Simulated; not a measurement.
**La_B (0) in a 54-atom cell of BP (F-43m)**

How does the lattice of BP (F-43m) respond to La_B at charge 0, and which states lie at the filling edge? The model is a cell of 54 host atoms with 1 B taken out and 1 La put in.

Program: an electronic-structure code. Level of theory: plane-wave PAW DFT, r2SCAN; relaxation and single points of a defect supercell. Results are calculated unless marked as measured.

## (1) Set-up

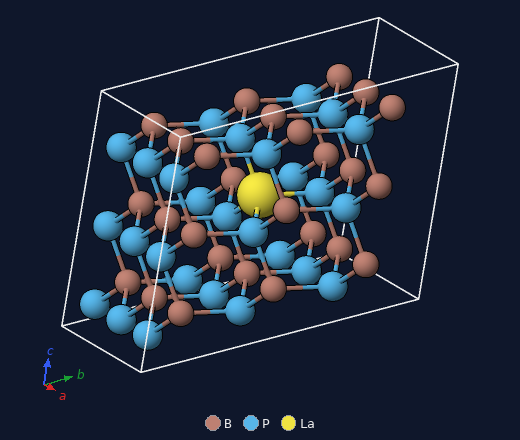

Start, viewed slightly off an axis; boron pink, phosphorus blue, lanthanum yellow.

The cell holds 54 atoms: 26 B, 27 P and 1 La. Its edges and angles: a = 9.623 Å, b = 9.623 Å, c = 9.623 Å, α = 60.0°, β = 60.0°, γ = 60.0°. It derives from BP (space group F-43m). Nearest the centre at fractional (0.667, 0.333, 0.667): La47 at 0.00 Å, P22 at 1.96 Å, P40 at 1.96 Å, P24 at 1.96 Å, P28 at 1.96 Å, B41 at 3.21 Å, B35 at 3.21 Å, B29 at 3.21 Å.

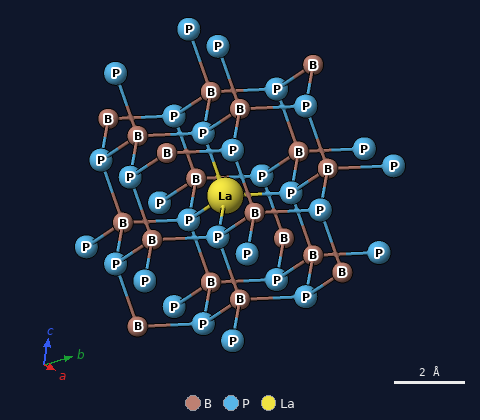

The atoms within 5 Å of the centre.

As a file:

```xyz
54
Lattice="0.0000 6.8046 6.8046 6.8046 0.0000 6.8046 6.8046 6.8046 0.0000" Properties=species:S:1:pos:R:3 pbc="T T T"
B     0.0000    0.0000    0.0000
P     3.4023    3.4023    3.4023
B     2.2682    2.2682    0.0000
P     5.6705    5.6705    3.4023
B     4.5364    4.5364    0.0000
P     7.9386    7.9386    3.4023
B     2.2682    0.0000    2.2682
P     5.6705    3.4023    5.6705
B     4.5364    2.2682    2.2682
P     7.9386    5.6705    5.6705
B     6.8046    4.5364    2.2682
P    10.2068    7.9386    5.6705
B     4.5364    0.0000    4.5364
P     7.9386    3.4023    7.9386
B     6.8046    2.2682    4.5364
P    10.2068    5.6705    7.9386
B     9.0727    4.5364    4.5364
P    12.4750    7.9386    7.9386
B     0.0000    2.2682    2.2682
P     3.4023    5.6705    5.6705
B     2.2682    4.5364    2.2682
P     5.6705    7.9386    5.6705
B     4.5364    6.8046    2.2682
P     7.9386   10.2068    5.6705
B     2.2682    2.2682    4.5364
P     5.6705    5.6705    7.9386
B     4.5364    4.5364    4.5364
P     7.9386    7.9386    7.9386
B     6.8046    6.8046    4.5364
P    10.2068   10.2068    7.9386
B     4.5364    2.2682    6.8046
P     7.9386    5.6705   10.2068
B     6.8046    4.5364    6.8046
P    10.2068    7.9386   10.2068
B     9.0727    6.8046    6.8046
P    12.4750   10.2068   10.2068
B     0.0000    4.5364    4.5364
P     3.4023    7.9386    7.9386
B     2.2682    6.8046    4.5364
P     5.6705   10.2068    7.9386
B     4.5364    9.0727    4.5364
P     7.9386   12.4750    7.9386
B     2.2682    4.5364    6.8046
P     5.6705    7.9386   10.2068
B     4.5364    6.8046    6.8046
P     7.9386   10.2068   10.2068
La    6.8046    9.0727    6.8046
P    10.2068   12.4750   10.2068
B     4.5364    4.5364    9.0727
P     7.9386    7.9386   12.4750
B     6.8046    6.8046    9.0727
P    10.2068   10.2068   12.4750
B     9.0727    9.0727    9.0727
P    12.4750   12.4750   12.4750
```

The host's dielectric constants go in as inputs: 9.31 for the electrons alone, 9.42 with the ions, computed on the host (DFPT, PBEsol, on the r2SCAN cell), and a cell off the functional's own equilibrium shifts the ionic part.

The cell's shortest repeat is 9.6 Å.

## (2) Geometry, r2SCAN

Random displacements of about 0.05 Å break the site symmetry at the start, so that the relaxation can reach a distorted minimum if there is one. Forces are taken on a 2×2×2 shifted mesh.

Input file q0.relax/input.yaml:

```yaml
crystal:
  lattice:
    - [0.0, 2.26818541, 2.26818541]
    - [2.26818541, 0.0, 2.26818541]
    - [2.26818541, 2.26818541, 0.0]
  atoms:
    - { symbol: B, position: [0.0, 0.0, 0.0] }
    - { symbol: P, position: [0.75, 0.75, 0.75] }
  supercell: [3, 3, 3]
  defects: [{ substitution: { at: 46, symbol: La } }]
basis:
  ecutwfc: 500
  xc_grid: 2
hamiltonian:
  xc: r2scan
  pseudopotentials: { kind: paw, paw: { folder: soft_1 } }
kpoints:
  mp_grid: { grid: [2, 2, 2], shift: [0.5, 0.5, 0.5] }
scf:
  occupations: { method: fixed }
  max_iter: 60
output:
  forces: true
  charged_corrections: { epsilon: 9.31, static_epsilon: 9.42 }
relax:
  f_tol: 0.02
  max_steps: 80
  random_displacement: { amplitude: 0.05, seed: 5020 }
checkpoint:
  write: "../q0.relax.run"
  compress: false
  write_wavefunctions: true
  write_every: 100000
```

Launch:

```bash
dft run input.yaml --threads 4 --pin off --max-ram 7536MiB --backend cpu --events-out ev --progress --plain --runs-dir out
```

Numbers of over 12 decimals in the logs are rounded to 6 here.

What it wrote:

```text
[... repeated set-up lines and file paths are left out, and long positions are rounded to six places ...]
Engine: dft, aarch64-unknown-linux-gnu
Pseudopotentials: kind: paw
Pseudopotential: B, paw, valence charge 3, recommended cutoff 500 eV (meta_gga), soft_1/B.paw
Pseudopotential: P, paw, valence charge 5, recommended cutoff 500 eV (meta_gga), soft_1/P.paw
Pseudopotential: La, paw, valence charge 11, recommended cutoff 500 eV (meta_gga), soft_1/La.paw
Functional definition: r2SCAN
  parameter k0 = 0.174
  parameter k1 = 0.065
  parameter a1 = 4.9479
  exchange = r2scan_x(k0 = k0, k1 = k1, a1 = a1)
  correlation = r2scan_c
Crystal: 54 atoms, lattice volume = 630.129 Å³
Basis set: ecut = 500 eV, 16049 PW (Γ), exchange–correlation on 144×144×144 points (8 copies of the dense FFT grid, shifted against one another)
Bands: 166, of which v1, the nominal top of the filled ones, is band 112 counted from 1 (111 counted from 0)
Symmetry: 1 space group operations
k-points: 4 of 8 (time reversal used)
Non-local potential: B, projectors of the file, l = 0: 2, l = 1: 2, l = 2: 1
Non-local potential: P, projectors of the file, l = 0: 2, l = 1: 2, l = 2: 1
Non-local potential: La, projectors of the file, l = 0: 3, l = 1: 2, l = 2: 2, l = 3: 3
PAW form: soft (Blöchl's): semilocal exchange-correlation on the pseudo side does not see the compensation charge
PAW frozen core: B, regenerated for the run's functional (the file was generated under x = pbe(κ = 0.804, μ = 0.219515), c = pbe(β = 0.066725))
PAW frozen core: P, regenerated for the run's functional (the file was generated under x = pbe(κ = 0.804, μ = 0.219515), c = pbe(β = 0.066725))
PAW frozen core: La, regenerated for the run's functional (the file was generated under x = pbe(κ = 0.804, μ = 0.219515), c = pbe(β = 0.066725))
PAW one-centre angular grid: B, 302 points (default); XC on 223 of its mesh's 2233 points in the sphere
PAW one-centre angular grid: P, 302 points (default); XC on 160 Gauss nodes
PAW one-centre angular grid: La, 974 points (default); XC on 160 Gauss nodes
Initial density: superposition of atomic densities (chi_scale 0.1, normalization cell, long waves kept (reshape's long-wave potential 0.09 eV rms))
Initial wavefunctions: pseudopotential atomic-orbital guess
Functional: x = r2scan, c = r2scan; τ floored in thin density (d = 2e-4 eV/Å³)
SCF iter   1: F=—  HF=-30874.106706 eV  |F-HF|=—  |Δ(HF+E_count)|=         —  Δρ=2.99e-1  dr2=1.49e3  dr2_τ=1.70e1  ethr=3.10e-3  ⟨swp⟩=5.0  Hψ=2809  notcnv=0  defer=198
preconditioner: auto → Resta (q_TF=auto, 2.296 Å⁻¹)  ε∞=5.1  [insulator: Δε(μ)=0.018 eV  Ē_g=10.716 eV  n_scr=136 (ndim 8)  ℏωp=21.7 eV  f_vac=0.000  ε∞_Penn≈5.1]
SCF iter   2: F=—  HF=-31003.474743 eV  |F-HF|=—  |Δ(HF+E_count)|=    1.29e2  Δρ=1.77e-1  dr2=6.54e2  dr2_τ=2.64e1  ethr=3.10e-3  ⟨swp⟩=8.0  Hψ=1823  notcnv=0  defer=205
SCF iter   3: F=—  HF=-30882.813635 eV  |F-HF|=—  |Δ(HF+E_count)|=    1.21e2  Δρ=1.18e-1  dr2=1.94e2  dr2_τ=1.78e0  ethr=3.10e-3  ⟨swp⟩=7.2  Hψ=1611  notcnv=0  defer=204
SCF iter   4: F=—  HF=-30830.717885 eV  |F-HF|=—  |Δ(HF+E_count)|=    5.21e1  Δρ=3.26e-2  dr2=8.19e0  dr2_τ=5.48e-1  ethr=3.10e-3  ⟨swp⟩=5.0  Hψ=1679  notcnv=0  defer=205
SCF iter   5: F=—  HF=-30828.435024 eV  |F-HF|=—  |Δ(HF+E_count)|=    2.28e0  Δρ=8.28e-3  dr2=4.50e-1  dr2_τ=4.73e-2  ethr=3.10e-3  ⟨swp⟩=3.0  Hψ=1176  notcnv=0  defer=208
SCF iter   6: F=—  HF=-30828.616193 eV  |F-HF|=—  |Δ(HF+E_count)|=   1.81e-1  Δρ=9.83e-3  dr2=1.09e0  dr2_τ=1.67e-2  ethr=2.01e-4  ⟨swp⟩=4.0  Hψ=1207  notcnv=0  defer=206
SCF iter   7: F=—  HF=-30828.510578 eV  |F-HF|=—  |Δ(HF+E_count)|=   1.06e-1  Δρ=5.57e-3  dr2=4.89e-1  dr2_τ=6.91e-3  ethr=2.01e-4  ⟨swp⟩=3.0  Hψ=958  notcnv=0  defer=208
SCF iter   8: F=—  HF=-30828.432592 eV  |F-HF|=—  |Δ(HF+E_count)|=   7.80e-2  Δρ=1.81e-3  dr2=7.15e-2  dr2_τ=4.33e-4  ethr=2.01e-4  ⟨swp⟩=3.2  Hψ=1057  notcnv=0  defer=208
SCF iter   9: F=—  HF=-30828.422216 eV  |F-HF|=—  |Δ(HF+E_count)|=   1.04e-2  Δρ=8.77e-4  dr2=1.49e-2  dr2_τ=4.97e-5  ethr=3.19e-5  ⟨swp⟩=3.0  Hψ=832  notcnv=0  defer=208
SCF iter  10: F=—  HF=-30828.419573 eV  |F-HF|=—  |Δ(HF+E_count)|=   2.64e-3  Δρ=2.38e-4  dr2=7.40e-4  dr2_τ=3.02e-5  ethr=6.65e-6  ⟨swp⟩=3.8  Hψ=1001  notcnv=0  defer=208
SCF iter  11: F=—  HF=-30828.419238 eV  |F-HF|=—  |Δ(HF+E_count)|=   3.35e-4  Δρ=7.08e-5  dr2=4.65e-5  dr2_τ=1.74e-6  ethr=3.30e-7  ⟨swp⟩=2.2  Hψ=1086  notcnv=0  defer=208
SCF iter  12: F=-30828.419233 eV  HF=-30828.419234 eV  |F-HF|=1.06e-6  |Δ(HF+E_count)|=   3.14e-6  Δρ=1.67e-5  dr2=2.32e-6  dr2_τ=1.02e-7  ethr=4.46e-9  ⟨swp⟩=6.2  Hψ=2493  notcnv=0
SCF 1 converged in 12 iterations: F = -30828.419233 eV  dr2 = 2.32e-6
  greatest PAW one-centre occupation: 0.947 electrons in one spin orbital (limit 2), on the La atom at site 46 (counted from 0), in its partial waves of l = 0
relax step   1: F+E_penalty+E_count = -30828.41923331 eV  Δ(F+E_penalty+E_count) = +0.000e0 eV  max|allowed force component| = 1.500e1 eV/Å  Δτ_max = 0.0000 Å  (12 SCF iters, dr2 threshold 1.00e-5 eV, accepted)
[... the SCF cycles and remarks between the steps are left out from here to the last step ...]
relax step   2: F+E_penalty+E_count = -30840.93075615 eV  Δ(F+E_penalty+E_count) = -1.251e1 eV  max|allowed force component| = 8.074e0 eV/Å  Δτ_max = 0.1949 Å  (6 SCF iters, dr2 threshold 1.00e-4 eV, accepted)
relax step   3: F+E_penalty+E_count = -30848.03830421 eV  Δ(F+E_penalty+E_count) = -7.108e0 eV  max|allowed force component| = 3.644e0 eV/Å  Δτ_max = 0.1949 Å  (5 SCF iters, dr2 threshold 1.00e-4 eV, accepted)
relax step   4: F+E_penalty+E_count = -30850.70234029 eV  Δ(F+E_penalty+E_count) = -2.664e0 eV  max|allowed force component| = 1.481e0 eV/Å  Δτ_max = 0.1916 Å  (5 SCF iters, dr2 threshold 1.00e-4 eV, accepted)
relax step   5: F+E_penalty+E_count = -30851.23114560 eV  Δ(F+E_penalty+E_count) = -5.288e-1 eV  max|allowed force component| = 6.138e-1 eV/Å  Δτ_max = 0.1763 Å  (5 SCF iters, dr2 threshold 1.00e-4 eV, accepted)
relax step   6: F+E_penalty+E_count = -30851.36247857 eV  Δ(F+E_penalty+E_count) = -1.313e-1 eV  max|allowed force component| = 3.644e-1 eV/Å  Δτ_max = 0.1406 Å  (5 SCF iters, dr2 threshold 6.22e-5 eV, accepted)
relax step   7: F+E_penalty+E_count = -30851.52378347 eV  Δ(F+E_penalty+E_count) = -1.613e-1 eV  max|allowed force component| = 3.735e-1 eV/Å  Δτ_max = 0.1733 Å  (6 SCF iters, dr2 threshold 2.28e-5 eV, accepted)
relax step   8: F+E_penalty+E_count = -30851.71772718 eV  Δ(F+E_penalty+E_count) = -1.939e-1 eV  max|allowed force component| = 4.231e-1 eV/Å  Δτ_max = 0.1951 Å  (5 SCF iters, dr2 threshold 4.92e-5 eV, accepted)
relax step   9: F+E_penalty+E_count = -30851.86004066 eV  Δ(F+E_penalty+E_count) = -1.423e-1 eV  max|allowed force component| = 2.269e-1 eV/Å  Δτ_max = 0.2000 Å  (5 SCF iters, dr2 threshold 1.00e-4 eV, accepted)
relax step  10: F+E_penalty+E_count = -30851.86687945 eV  Δ(F+E_penalty+E_count) = -6.839e-3 eV  max|allowed force component| = 1.533e-1 eV/Å  Δτ_max = 0.0501 Å  (4 SCF iters, dr2 threshold 1.48e-5 eV, accepted)
relax step  11: F+E_penalty+E_count = -30851.87240817 eV  Δ(F+E_penalty+E_count) = -5.529e-3 eV  max|allowed force component| = 4.357e-2 eV/Å  Δτ_max = 0.0642 Å  (5 SCF iters, dr2 threshold 6.76e-6 eV, accepted)
SCF iter   1: F=—  HF=-30851.871652 eV  |F-HF|=—  |Δ(HF+E_count)|=         —  Δρ=5.91e-4  dr2=2.54e-3  dr2_τ=1.20e-3  ethr=1.49e-5  ⟨swp⟩=6.0  Hψ=1359  notcnv=0  defer=208
SCF iter   2: F=—  HF=-30851.873064 eV  |F-HF|=—  |Δ(HF+E_count)|=   1.41e-3  Δρ=3.19e-4  dr2=5.12e-4  dr2_τ=9.78e-6  ethr=1.14e-6  ⟨swp⟩=2.0  Hψ=1152  notcnv=0  defer=208
SCF iter   3: F=—  HF=-30851.873027 eV  |F-HF|=—  |Δ(HF+E_count)|=   3.70e-5  Δρ=5.86e-5  dr2=1.95e-5  dr2_τ=8.44e-7  ethr=2.29e-7  ⟨swp⟩=2.0  Hψ=926  notcnv=0  defer=208
SCF iter   4: F=—  HF=-30851.872822 eV  |F-HF|=—  |Δ(HF+E_count)|=   2.06e-4  Δρ=1.31e-5  dr2=1.32e-6  dr2_τ=6.56e-8  ethr=8.69e-9  ⟨swp⟩=2.8  Hψ=933  notcnv=0  defer=208
SCF iter   5: F=—  HF=-30851.872822 eV  |F-HF|=—  |Δ(HF+E_count)|=   3.32e-7  Δρ=4.24e-6  dr2=2.08e-7  dr2_τ=1.07e-8  ethr=5.88e-10  ⟨swp⟩=3.0  Hψ=946  notcnv=0  defer=208
SCF iter   6: F=-30851.872822 eV  HF=-30851.872822 eV  |F-HF|=1.89e-9  |Δ(HF+E_count)|=   1.05e-8  Δρ=9.54e-7  dr2=4.61e-9  dr2_τ=2.98e-10  ethr=4.46e-11  ⟨swp⟩=6.0  Hψ=2060  notcnv=0
SCF 12 converged in 6 iterations: F = -30851.872822 eV  dr2 = 4.61e-9
relax step  12: F+E_penalty+E_count = -30851.87282204 eV  Δ(F+E_penalty+E_count) = -4.139e-4 eV  max|allowed force component| = 1.979e-2 eV/Å  Δτ_max = 0.0142 Å  (6 SCF iters, accepted)
NSCF: frozen V_eff on 4 k-points
the band table was solved once a step of the walk had ended and its energy, with any forces and stress, was formed, with the checks that follow a solve (3924 applications of the Hamiltonian). They found nothing against the state; [...]
iter 1 solved again at ethr=2.06e-12 eV; its pass at ethr=3.10e-3 eV (dr2=4.61e-9 eV) is discarded
SCF iter   1: F=—  HF=-30851.872822 eV  |F-HF|=—  |Δ(HF+E_count)|=         —  Δρ=9.54e-7  dr2=4.62e-9  dr2_τ=2.99e-10  ethr=2.06e-12  ⟨swp⟩=2.2  Hψ=2268  notcnv=0
SCF iter   2: F=-30851.872822 eV  HF=-30851.872822 eV  |F-HF|=1.09e-9  |Δ(HF+E_count)|=   1.79e-9  Δρ=5.80e-7  dr2=1.50e-9  dr2_τ=5.47e-11  ethr=2.06e-12  ⟨swp⟩=3.0  Hψ=1153  notcnv=0
SCF 13 converged in 2 iterations: F = -30851.872822 eV  dr2 = 1.50e-9
NSCF: frozen V_eff on 4 k-points
the band table was solved once a step of the walk had ended and its energy, with any forces and stress, was formed, with the checks that follow a solve (2491 applications of the Hamiltonian). They found nothing against the state; [...]
SCF converged after 2 iterations
Free energy (F): -30851.872822 eV
Harris-Foulkes:  -30851.872822 eV  (|F-HF|=1.09e-9)
Internal energy: -30851.872822 eV  (E = F + TS)
E sigma→0 (E₀):  -30851.872822 eV
Fermi energy:    10.542810 eV
--- Per-component energies (eV) ---
  E_band       = 573.854730
  E_kinetic    = 3441.763472
  E_local      = -1859.940562  (includes V_loc(G=0)·N_el)
  E_nonlocal   = 1131.761420
  E_hartree    = 574.415894
  E_xc         = -2859.433615
  E_vxc        = -3081.967685  (∫ρ·V_xc dr)
  E_paw        = -22792.770244  (= ΣΔE_a)
  E_vpaw       = -347.459767  (= ΣTr[D̂ρ^β])
  E_aug_tail   = 0.000007  (compensation charges beyond the density's cutoff)
  E_vtau       = 140.866024  (kinetic-family band-sum trace: ∫τ·v_τ [+ j·A + Jᵃ·Aᵃ] dr)
  E_ewald      = -8484.805179
  E_core_change = -2.864015  (= ΣΔE_core)
  E_smearing   = -0.000000  (= −TS)
  E_closure    = -0.000000  (closes the sum)
  Σ components = -30851.872822   (vs F -30851.872822, Δ=0.00e0)
--- Forces (eV/Å), atoms counted from 1 ---
  atom   1  B     -0.00183496    -0.00064688     0.00096515
  atom   2  P      0.00673553     0.00019987    -0.00470255
  [... 19 atoms left out ...]
  atom  22  P      0.01912093     0.00584262    -0.00515179
  [... 1 atom left out ...]
  atom  24  P     -0.00510523    -0.01588562    -0.00190568
  atom  25  B     -0.01408073    -0.00360201    -0.00517343
  [... 2 atoms left out ...]
  atom  28  P      0.00417831    -0.00290213    -0.00527430
  atom  29  B      0.00411583     0.01390257    -0.00477615
  [... 5 atoms left out ...]
  atom  35  B      0.00183731     0.00162639    -0.00567103
  [... 4 atoms left out ...]
  atom  40  P     -0.00775447    -0.00142365    -0.00295424
  atom  41  B      0.01029473     0.00096601    -0.00818666
  [... 3 atoms left out ...]
  atom  45  B     -0.00125813    -0.00283632     0.00365930
  [... 1 atom left out ...]
  atom  47  La     0.00614832     0.00353373     0.00404192
  [... 7 atoms left out ...]
  max |Σ_I F_I| component: 5.34e-3 eV/Å
--- Band table (eV) ---
  k-point 0: bands = ["-22.5511", "-7.3494", "-6.9383", "-6.6723", [... 158 left out ...] "15.2976", "15.4731", "15.5770", "15.6384"]
  k-point 1: bands = ["-22.5511", "-7.3515", "-6.9649", "-6.6799", [... 158 left out ...] "15.5944", "15.6860", "15.7869", "15.8501"]
  [... further k-points left out ...]
--- Relaxed structure (12 steps of the walk, 12 accepted, 0 SCFs on fresh bases) ---
  F+E_penalty+E_count = -30851.87282204 eV   max|allowed force component| = 1.979e-2 eV/Å
  atoms:
    - { symbol: B, position: [0.000377, 0.004522, -0.001238] }
    - { symbol: P, position: [0.247531, 0.255560, 0.249347] }
    [... 19 atoms left out ...]
    - { symbol: P, position: [0.547518, 0.216492, 0.535061] }
    [... 1 atom left out ...]
    - { symbol: P, position: [0.548735, 0.217680, 1.032886] }
    - { symbol: B, position: [0.326990, 0.338716, 0.003370] }
    [... 2 atoms left out ...]
    - { symbol: P, position: [0.579345, 0.599966, 0.577915] }
    - { symbol: B, position: [0.326889, 0.338346, 0.665637] }
    [... 5 atoms left out ...]
    - { symbol: B, position: [0.332749, 0.673277, 0.664365] }
    [... 4 atoms left out ...]
    - { symbol: P, position: [0.948270, 0.253379, 0.567084] }
    - { symbol: B, position: [0.666638, -0.008829, 0.665619] }
    [... 3 atoms left out ...]
    - { symbol: B, position: [0.673677, 0.340898, 0.323354] }
    [... 1 atom left out ...]
    - { symbol: La, position: [0.633701, 0.260918, 0.718817] }
    [... 7 atoms left out ...]
```

It took 8.8 min on 4 threads of Arm Neoverse N1, shared host; peak memory 3.1 GiB; 34 min of CPU time.

Step by step:

```tsv
step	energy less that of the first step (eV)	largest force component (eV/Å)
1	0.0000	14.9985
2	-12.5115	8.0745
3	-19.6191	3.6444
4	-22.2831	1.4807
5	-22.8119	0.6138
6	-22.9432	0.3644
7	-23.1046	0.3735
8	-23.2985	0.4231
9	-23.4408	0.2269
10	-23.4476	0.1533
11	-23.4532	0.0436
12	-23.4536	0.0198
```

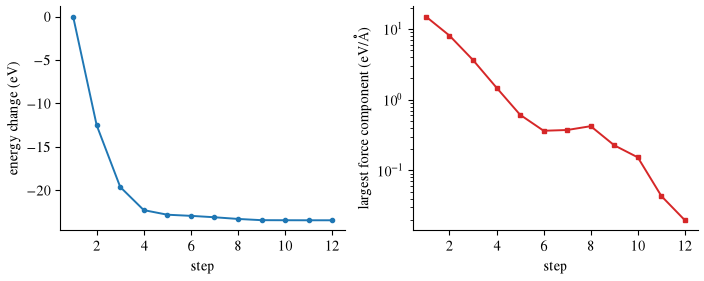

Energy and largest force along the relaxation.

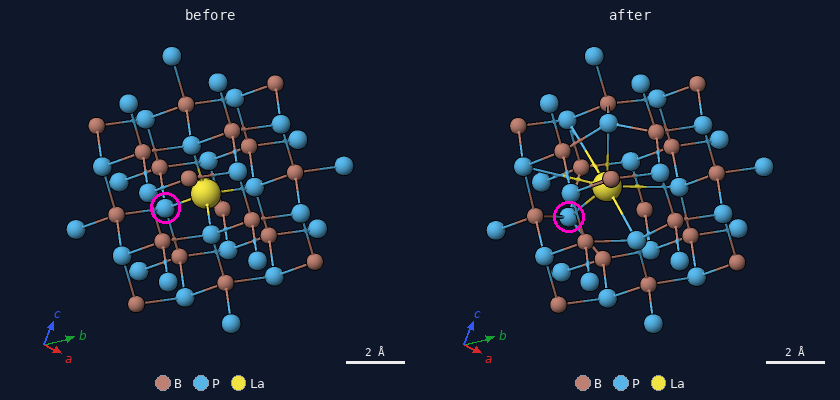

Before and after: the atoms that start within 5 Å of the centre. P22, which moves most, is ringed if it is among them.

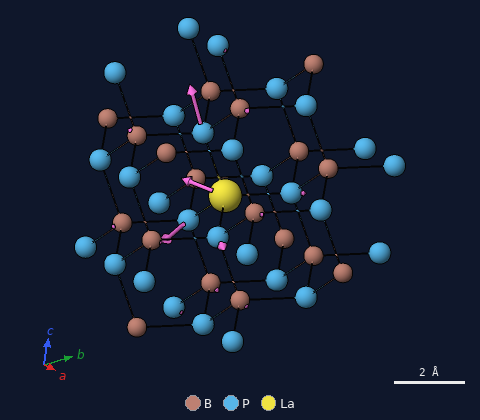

Displacements in the relaxation from the typed sites near the centre, exaggerated, the mean shift taken out; the longest in the cell stands for 0.93 Å.

The atoms that moved most (Å, from the sites as typed, ahead of the random displacement, the mean shift of all atoms taken out):

```tsv
atom	dx	dy	dz	length
P22	-0.566	-0.571	-0.471	0.932
P24	0.561	0.557	-0.455	0.912
La47	-0.147	0.132	-0.717	0.744
P40	-0.097	0.106	0.238	0.278
P28	0.067	-0.063	0.086	0.126
B43	0.022	0.029	0.110	0.115
B45	-0.026	-0.019	0.099	0.104
B41	-0.077	-0.006	-0.060	0.098
```

The largest force component ends at 0.0198 eV/Å, within the tolerance of 0.02 eV/Å. The energy fell by 23.45 eV, counted from the randomly displaced start.

Neighbours of La47 at the end:

```tsv
atom	distance (Å)
P22	2.564
P24	2.567
P40	2.601
P28	2.708
B41	2.728
B37	2.738
B29	2.909
B25	2.920
```

Among the atoms that came to bonding distance: P24–P20 2.47 Å (from 3.21); P22–P20 2.46 Å (from 3.21).

(Part 1 of 2 ends here.)

[Logs are printed without paths, hosts, clocks, repeated set-up lines and the standing remarks that a program may print on its own settings, such as how far it seeks lower states.]

[Hosts, paths, dates, database ids (printed as entryN), source tags and the programs' standing remarks are cut or masked in the printed files.]

[A defect's name tells the site on which it was built; relaxed atoms can leave that site.]

[For some hosts the program warned that the k-mesh of the response run may be too coarse for force constants and the static dielectric constant; such warnings are not shown here.]
